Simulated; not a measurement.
# BH2 (doublet): PBE, revPBE, r2SCAN, PBE0, B3LYP over a scan of the distance B1–H2, aug-cc-pVTZ

Aim: run BH2 (doublet) with these functionals over a scan of the distance B1–H2, and hold them against the top wave-function level at the same points.

Computed with an electronic-structure code, Gaussian basis. Level: aug-cc-pVTZ, all electrons in the functionals.

Plan: PBE, revPBE, r2SCAN, PBE0, B3LYP, at 1.075 Å; 1.191 Å; 1.340 Å; 1.619 Å; 2.152 Å; 3.291 Å.

2 further runs of the same task are left out: 2 for a known fault of the program.

## 1. The system

The geometry derives from a PBE0/def2-TZVP stationary point (not a proven minimum). One bond is set to the value named and the two fragments are kept rigid.

3 atoms, charge 0, spin multiplicity 2.

Atoms are counted from 1 here; the program's logs count them from 0.

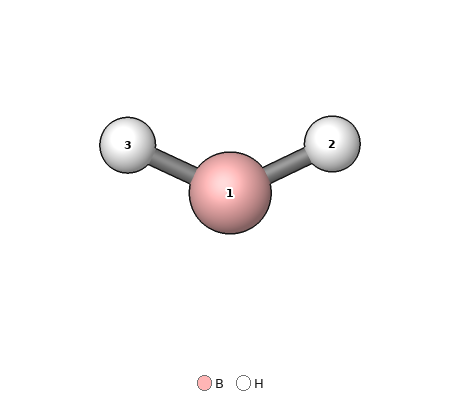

The geometry (boron pink, hydrogen white); atoms are numbered from 1 in the order of the file.

No dispersion term is added. B3LYP takes the VWN-RPA correlation.

The geometry shown and the zero of energy belong to the point 1.191 Å. The yardstick, FCI, and other wave-function levels (R restricted, U unrestricted, valence and pair active spaces) come from earlier runs.

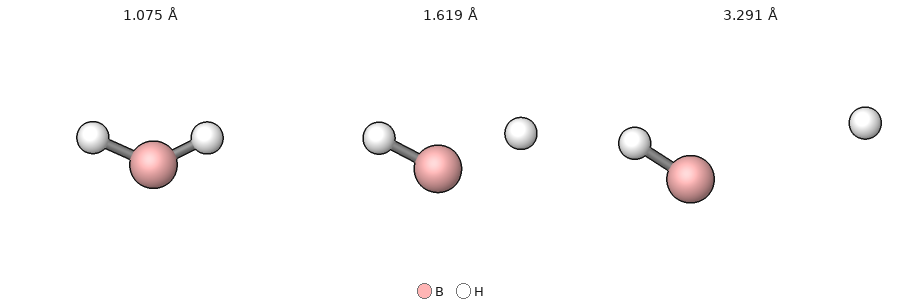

Three points of the scan; sticks are drawn by distance.

## 2. PBE, 1.075 Å

in.yaml

```yaml
crystal:
  periodic: [false, false, false]
  atoms:
    - {symbol: B, position_ang: [0.000000, -0.076102, -0.008260]}
    - {symbol: H, position_ang: [0.000000, 0.383288, -0.980158]}
    - {symbol: H, position_ang: [0.000000, 0.432971, 1.068748]}
basis:
  gaussian: {orbitals: aug-cc-pVTZ}
magnetization: {spin_polarized: true, initial_magnetization: 1}
hamiltonian: {xc: {name: PBE}}
output: {orbitals: {seedname: orbitals}}
```

Command:

```sh
dft run in.yaml --threads 1 --pin off --events-out ev --progress --plain --max-ram 2764MiB --backend cpu
```

The log of the run (excerpt; [...] marks lines left out):

```text
Functional definition: PBE
  name "PBE"
  cite "Perdew, Burke & Ernzerhof, Phys. Rev. Lett. 77, 3865 (1996) doi:10.1103/PhysRevLett.77.3865"
  parent pbe
[...]
363 factors; their error is unknown
[...]
mean field -704.10147903 eV, -25.8752520972 hartree, gradient 2.6e-5 eV, S^2 0.751759; 4 other end points of the search recorded, 0 dependent functions left out
reference -704.10153688 eV, -25.8752542231 hartree; 4, 3 occupied and 88, 89 virtual orbitals, 363 factors
Total energy: -704.10153688 eV, -25.8752542231 hartree
```

It took 1.6 s on 1 thread of AMD EPYC 7R13, shared host.

From the report: ⟨S²⟩ of the determinant 0.752 (pure doublet: 0.75).

## 3. PBE, 1.191 Å

in.yaml

```yaml
crystal:
  periodic: [false, false, false]
  atoms:
    - {symbol: B, position_ang: [0.000000, -0.080006, 0.000000]}
    - {symbol: H, position_ang: [0.000000, 0.429067, -1.077008]}
    - {symbol: H, position_ang: [0.000000, 0.429067, 1.077008]}
basis:
  gaussian: {orbitals: aug-cc-pVTZ}
magnetization: {spin_polarized: true, initial_magnetization: 1}
hamiltonian: {xc: {name: PBE}}
output: {orbitals: {seedname: orbitals}}
```

Launched as before.

The log of the run (excerpt; [...] marks lines left out):

```text
Functional definition: PBE
  name "PBE"
  cite "Perdew, Burke & Ernzerhof, Phys. Rev. Lett. 77, 3865 (1996) doi:10.1103/PhysRevLett.77.3865"
  parent pbe
[...]
363 factors; their error is unknown
[...]
mean field -704.31381024 eV, -25.8830551253 hartree, gradient 5.8e-5 eV, S^2 0.751798; 4 other end points of the search recorded, 0 dependent functions left out
reference -704.31386882 eV, -25.8830572782 hartree; 4, 3 occupied and 88, 89 virtual orbitals, 363 factors
Total energy: -704.31386882 eV, -25.8830572782 hartree
```

Wall time 3.1 s (1 thread of AMD EPYC 7R13, shared host).

From the report: ⟨S²⟩ of the determinant 0.752 (pure doublet: 0.75).

## 4. PBE, 1.340 Å

in.yaml

```yaml
crystal:
  periodic: [false, false, false]
  atoms:
    - {symbol: B, position_ang: [0.000000, -0.085001, 0.010567]}
    - {symbol: H, position_ang: [0.000000, 0.487634, -1.200915]}
    - {symbol: H, position_ang: [0.000000, 0.424072, 1.087575]}
basis:
  gaussian: {orbitals: aug-cc-pVTZ}
magnetization: {spin_polarized: true, initial_magnetization: 1}
hamiltonian: {xc: {name: PBE}}
output: {orbitals: {seedname: orbitals}}
```

The command is unchanged.

The log of the run (excerpt; [...] marks lines left out):

```text
Functional definition: PBE
  name "PBE"
  cite "Perdew, Burke & Ernzerhof, Phys. Rev. Lett. 77, 3865 (1996) doi:10.1103/PhysRevLett.77.3865"
  parent pbe
[...]
363 factors; their error is unknown
[...]
mean field -704.12627573 eV, -25.8761633593 hartree, gradient 5.7e-5 eV, S^2 0.751813; 4 other end points of the search recorded, 0 dependent functions left out
reference -704.12633576 eV, -25.8761655651 hartree; 4, 3 occupied and 88, 89 virtual orbitals, 363 factors
Total energy: -704.12633576 eV, -25.8761655651 hartree
```

Run time: 1.6 s. Hardware: 1 thread of AMD EPYC 7R13, shared host.

From the report: ⟨S²⟩ of the determinant 0.752 (pure doublet: 0.75).

From 1.191 Å: +0.188 eV.

## 5. PBE, 1.619 Å

in.yaml

```yaml
crystal:
  periodic: [false, false, false]
  atoms:
    - {symbol: B, position_ang: [0.000000, -0.094370, 0.030388]}
    - {symbol: H, position_ang: [0.000000, 0.597493, -1.433335]}
    - {symbol: H, position_ang: [0.000000, 0.414703, 1.107396]}
basis:
  gaussian: {orbitals: aug-cc-pVTZ}
magnetization: {spin_polarized: true, initial_magnetization: 1}
hamiltonian: {xc: {name: PBE}}
output: {orbitals: {seedname: orbitals}}
```

Same command.

The log of the run (excerpt; [...] marks lines left out):

```text
Functional definition: PBE
  name "PBE"
  cite "Perdew, Burke & Ernzerhof, Phys. Rev. Lett. 77, 3865 (1996) doi:10.1103/PhysRevLett.77.3865"
  parent pbe
[...]
363 factors; their error is unknown
[...]
mean field -703.22739848 eV, -25.8431302294 hartree, gradient 3.3e-5 eV, S^2 0.751717; 2 other end points of the search recorded, 0 dependent functions left out
reference -703.22745991 eV, -25.8431324872 hartree; 4, 3 occupied and 88, 89 virtual orbitals, 363 factors
Total energy: -703.22745991 eV, -25.8431324872 hartree
```

It took 1.3 s on 1 thread of AMD EPYC 7R13, shared host.

From the report: ⟨S²⟩ of the determinant 0.752 (pure doublet: 0.75).

From 1.191 Å: +1.086 eV.

## 6. PBE, 2.152 Å

in.yaml

```yaml
crystal:
  periodic: [false, false, false]
  atoms:
    - {symbol: B, position_ang: [0.000000, -0.112268, 0.068255]}
    - {symbol: H, position_ang: [0.000000, 0.807367, -1.877350]}
    - {symbol: H, position_ang: [0.000000, 0.396805, 1.145263]}
basis:
  gaussian: {orbitals: aug-cc-pVTZ}
magnetization: {spin_polarized: true, initial_magnetization: 1}
hamiltonian: {xc: {name: PBE}}
output: {orbitals: {seedname: orbitals}}
```

Same command.

The log of the run (excerpt; [...] marks lines left out):

```text
Functional definition: PBE
  name "PBE"
  cite "Perdew, Burke & Ernzerhof, Phys. Rev. Lett. 77, 3865 (1996) doi:10.1103/PhysRevLett.77.3865"
  parent pbe
[...]
363 factors; their error is unknown
[...]
mean field -701.46242013 eV, -25.7782684716 hartree, gradient 2.1e-5 eV, S^2 0.777602; 6 other end points of the search recorded, 0 dependent functions left out
reference -701.46248147 eV, -25.7782707257 hartree; 4, 3 occupied and 88, 89 virtual orbitals, 363 factors
Total energy: -701.46248147 eV, -25.7782707257 hartree
```

Wall time 4 s (1 thread of AMD EPYC 7R13, shared host).

From the report: ⟨S²⟩ of the determinant 0.778 (pure doublet: 0.75).

From 1.191 Å: +2.851 eV.

## 7. PBE, 3.291 Å

in.yaml

```yaml
crystal:
  periodic: [false, false, false]
  atoms:
    - {symbol: B, position_ang: [0.000000, -0.150516, 0.149173]}
    - {symbol: H, position_ang: [0.000000, 1.255859, -2.826190]}
    - {symbol: H, position_ang: [0.000000, 0.358557, 1.226181]}
basis:
  gaussian: {orbitals: aug-cc-pVTZ}
magnetization: {spin_polarized: true, initial_magnetization: 1}
hamiltonian: {xc: {name: PBE}}
output: {orbitals: {seedname: orbitals}}
```

Same command.

The log of the run (excerpt; [...] marks lines left out):

```text
Functional definition: PBE
  name "PBE"
  cite "Perdew, Burke & Ernzerhof, Phys. Rev. Lett. 77, 3865 (1996) doi:10.1103/PhysRevLett.77.3865"
  parent pbe
[...]
363 factors; their error is unknown
[...]
mean field -700.42058317 eV, -25.7399816695 hartree, gradient 6.1e-7 eV, S^2 0.967237; 3 other end points of the search recorded, 0 dependent functions left out
reference -700.42065251 eV, -25.7399842176 hartree; 4, 3 occupied and 88, 89 virtual orbitals, 363 factors
Total energy: -700.42065251 eV, -25.7399842176 hartree
```

Wall time 2.2 s (1 thread of AMD EPYC 7R13, shared host).

From the report: ⟨S²⟩ of the determinant 0.967 (pure doublet: 0.75).

From 1.191 Å: +3.893 eV.

## 8. revPBE, 1.075 Å

in.yaml

```yaml
crystal:
  periodic: [false, false, false]
  atoms:
    - {symbol: B, position_ang: [0.000000, -0.076102, -0.008260]}
    - {symbol: H, position_ang: [0.000000, 0.383288, -0.980158]}
    - {symbol: H, position_ang: [0.000000, 0.432971, 1.068748]}
basis:
  gaussian: {orbitals: aug-cc-pVTZ}
magnetization: {spin_polarized: true, initial_magnetization: 1}
hamiltonian: {xc: {name: revPBE}}
```

Launched as before.

The log of the run (excerpt; [...] marks lines left out):

```text
Functional definition: revPBE
  name "revPBE"
  cite "Zhang & Yang, Phys. Rev. Lett. 80, 890 (1998) doi:10.1103/PhysRevLett.80.890"
  cite "Perdew, Burke & Ernzerhof, Phys. Rev. Lett. 77, 3865 (1996) doi:10.1103/PhysRevLett.77.3865"
[...]
363 factors; their error is unknown
[...]
mean field -705.38968130 eV, -25.9225926574 hartree, gradient 2.5e-5 eV, S^2 0.751977; 4 other end points of the search recorded, 0 dependent functions left out
reference -705.38975450 eV, -25.9225953475 hartree; 4, 3 occupied and 88, 89 virtual orbitals, 363 factors
Total energy: -705.38975450 eV, -25.9225953475 hartree
```

It took 1.8 s on 1 thread of AMD EPYC 7R13, shared host.

From the report: ⟨S²⟩ of the determinant 0.752 (pure doublet: 0.75).

## 9. revPBE, 1.191 Å

in.yaml

```yaml
crystal:
  periodic: [false, false, false]
  atoms:
    - {symbol: B, position_ang: [0.000000, -0.080006, 0.000000]}
    - {symbol: H, position_ang: [0.000000, 0.429067, -1.077008]}
    - {symbol: H, position_ang: [0.000000, 0.429067, 1.077008]}
basis:
  gaussian: {orbitals: aug-cc-pVTZ}
magnetization: {spin_polarized: true, initial_magnetization: 1}
hamiltonian: {xc: {name: revPBE}}
```

Launched as before.

The log of the run (excerpt; [...] marks lines left out):

```text
Functional definition: revPBE
  name "revPBE"
  cite "Zhang & Yang, Phys. Rev. Lett. 80, 890 (1998) doi:10.1103/PhysRevLett.80.890"
  cite "Perdew, Burke & Ernzerhof, Phys. Rev. Lett. 77, 3865 (1996) doi:10.1103/PhysRevLett.77.3865"
[...]
363 factors; their error is unknown
[...]
mean field -705.60654430 eV, -25.9305622256 hartree, gradient 5.4e-6 eV, S^2 0.752017; 4 other end points of the search recorded, 0 dependent functions left out
reference -705.60661845 eV, -25.9305649507 hartree; 4, 3 occupied and 88, 89 virtual orbitals, 363 factors
Total energy: -705.60661845 eV, -25.9305649507 hartree
```

It took 1.9 s on 1 thread of AMD EPYC 7R13, shared host.

From the report: ⟨S²⟩ of the determinant 0.752 (pure doublet: 0.75).

## 10. revPBE, 1.340 Å

in.yaml

```yaml
crystal:
  periodic: [false, false, false]
  atoms:
    - {symbol: B, position_ang: [0.000000, -0.085001, 0.010567]}
    - {symbol: H, position_ang: [0.000000, 0.487634, -1.200915]}
    - {symbol: H, position_ang: [0.000000, 0.424072, 1.087575]}
basis:
  gaussian: {orbitals: aug-cc-pVTZ}
magnetization: {spin_polarized: true, initial_magnetization: 1}
hamiltonian: {xc: {name: revPBE}}
```

Launched as before.

The log of the run (excerpt; [...] marks lines left out):

```text
Functional definition: revPBE
  name "revPBE"
  cite "Zhang & Yang, Phys. Rev. Lett. 80, 890 (1998) doi:10.1103/PhysRevLett.80.890"
  cite "Perdew, Burke & Ernzerhof, Phys. Rev. Lett. 77, 3865 (1996) doi:10.1103/PhysRevLett.77.3865"
[...]
363 factors; their error is unknown
[...]
mean field -705.42383802 eV, -25.9238478939 hartree, gradient 5.8e-5 eV, S^2 0.752030; 4 other end points of the search recorded, 0 dependent functions left out
reference -705.42391397 eV, -25.9238506848 hartree; 4, 3 occupied and 88, 89 virtual orbitals, 363 factors
Total energy: -705.42391397 eV, -25.9238506848 hartree
```

Run time: 1.7 s. Hardware: 1 thread of AMD EPYC 7R13, shared host.

From the report: ⟨S²⟩ of the determinant 0.752 (pure doublet: 0.75).

From 1.191 Å: +0.183 eV.

## 11. revPBE, 1.619 Å

in.yaml

```yaml
crystal:
  periodic: [false, false, false]
  atoms:
    - {symbol: B, position_ang: [0.000000, -0.094370, 0.030388]}
    - {symbol: H, position_ang: [0.000000, 0.597493, -1.433335]}
    - {symbol: H, position_ang: [0.000000, 0.414703, 1.107396]}
basis:
  gaussian: {orbitals: aug-cc-pVTZ}
magnetization: {spin_polarized: true, initial_magnetization: 1}
hamiltonian: {xc: {name: revPBE}}
```

The command is unchanged.

The log of the run (excerpt; [...] marks lines left out):

```text
Functional definition: revPBE
  name "revPBE"
  cite "Zhang & Yang, Phys. Rev. Lett. 80, 890 (1998) doi:10.1103/PhysRevLett.80.890"
  cite "Perdew, Burke & Ernzerhof, Phys. Rev. Lett. 77, 3865 (1996) doi:10.1103/PhysRevLett.77.3865"
[...]
363 factors; their error is unknown
[...]
mean field -704.53266250 eV, -25.8910977976 hartree, gradient 3.5e-5 eV, S^2 0.751939; 0 other end points of the search recorded, 0 dependent functions left out
reference -704.53274017 eV, -25.8911006519 hartree; 4, 3 occupied and 88, 89 virtual orbitals, 363 factors
Total energy: -704.53274017 eV, -25.8911006519 hartree
```

Run time: 1.3 s. Hardware: 1 thread of AMD EPYC 7R13, shared host.

From the report: ⟨S²⟩ of the determinant 0.752 (pure doublet: 0.75).

From 1.191 Å: +1.074 eV.

## 12. revPBE, 2.152 Å

in.yaml

```yaml
crystal:
  periodic: [false, false, false]
  atoms:
    - {symbol: B, position_ang: [0.000000, -0.112268, 0.068255]}
    - {symbol: H, position_ang: [0.000000, 0.807367, -1.877350]}
    - {symbol: H, position_ang: [0.000000, 0.396805, 1.145263]}
basis:
  gaussian: {orbitals: aug-cc-pVTZ}
magnetization: {spin_polarized: true, initial_magnetization: 1}
hamiltonian: {xc: {name: revPBE}}
```

The command is unchanged.

The log of the run (excerpt; [...] marks lines left out):

```text
Functional definition: revPBE
  name "revPBE"
  cite "Zhang & Yang, Phys. Rev. Lett. 80, 890 (1998) doi:10.1103/PhysRevLett.80.890"
  cite "Perdew, Burke & Ernzerhof, Phys. Rev. Lett. 77, 3865 (1996) doi:10.1103/PhysRevLett.77.3865"
[...]
363 factors; their error is unknown
[...]
mean field -702.78351285 eV, -25.8268177334 hartree, gradient 3.9e-5 eV, S^2 0.780760; 6 other end points of the search recorded, 0 dependent functions left out
reference -702.78359070 eV, -25.8268205945 hartree; 4, 3 occupied and 88, 89 virtual orbitals, 363 factors
Total energy: -702.78359070 eV, -25.8268205945 hartree
```

Run time: 2.3 s. Hardware: 1 thread of AMD EPYC 7R13, shared host.

From the report: ⟨S²⟩ of the determinant 0.781 (pure doublet: 0.75).

From 1.191 Å: +2.823 eV.

## 13. revPBE, 3.291 Å

in.yaml

```yaml
crystal:
  periodic: [false, false, false]
  atoms:
    - {symbol: B, position_ang: [0.000000, -0.150516, 0.149173]}
    - {symbol: H, position_ang: [0.000000, 1.255859, -2.826190]}
    - {symbol: H, position_ang: [0.000000, 0.358557, 1.226181]}
basis:
  gaussian: {orbitals: aug-cc-pVTZ}
magnetization: {spin_polarized: true, initial_magnetization: 1}
hamiltonian: {xc: {name: revPBE}}
```

Same command.

The log of the run (excerpt; [...] marks lines left out):

```text
Functional definition: revPBE
  name "revPBE"
  cite "Zhang & Yang, Phys. Rev. Lett. 80, 890 (1998) doi:10.1103/PhysRevLett.80.890"
  cite "Perdew, Burke & Ernzerhof, Phys. Rev. Lett. 77, 3865 (1996) doi:10.1103/PhysRevLett.77.3865"
[...]
363 factors; their error is unknown
[...]
mean field -701.77123550 eV, -25.7896172272 hartree, gradient 5.8e-6 eV, S^2 0.987897; 3 other end points of the search recorded, 0 dependent functions left out
reference -701.77132391 eV, -25.7896204760 hartree; 4, 3 occupied and 88, 89 virtual orbitals, 363 factors
Total energy: -701.77132391 eV, -25.7896204760 hartree
```

Wall time 3.9 s (1 thread of AMD EPYC 7R13, shared host).

From the report: ⟨S²⟩ of the determinant 0.988 (pure doublet: 0.75).

From 1.191 Å: +3.835 eV.

## 14. r2SCAN, 1.075 Å

in.yaml

```yaml
crystal:
  periodic: [false, false, false]
  atoms:
    - {symbol: B, position_ang: [0.000000, -0.076102, -0.008260]}
    - {symbol: H, position_ang: [0.000000, 0.383288, -0.980158]}
    - {symbol: H, position_ang: [0.000000, 0.432971, 1.068748]}
basis:
  gaussian: {orbitals: aug-cc-pVTZ}
magnetization: {spin_polarized: true, initial_magnetization: 1}
hamiltonian: {xc: {name: r2SCAN}}
```

Launched as before.

The log of the run (excerpt; [...] marks lines left out):

```text
Functional definition: r2SCAN
  name "r2SCAN"
  cite "Furness, Kaplan, Ning, Perdew & Sun, J. Phys. Chem. Lett. 11, 8208 (2020) doi:10.1021/acs.jpclett.0c02405"
  cite "Furness, Kaplan, Ning, Perdew & Sun, J. Phys. Chem. Lett. 11, 9248 (2020) doi:10.1021/acs.jpclett.0c03077"
  parent r2scan
[...]
363 factors; their error is unknown
[...]
mean field -705.04087483 eV, -25.9097742563 hartree, gradient 4.2e-5 eV, S^2 0.753369; 1 other end points of the search recorded, 0 dependent functions left out
reference -705.04089373 eV, -25.9097749505 hartree; 4, 3 occupied and 88, 89 virtual orbitals, 363 factors
Total energy: -705.04089373 eV, -25.9097749505 hartree
```

Run time: 1.9 s. Hardware: 1 thread of AMD EPYC 7R13, shared host.

From the report: ⟨S²⟩ of the determinant 0.753 (pure doublet: 0.75).

(Continued in part 2 of 3.)
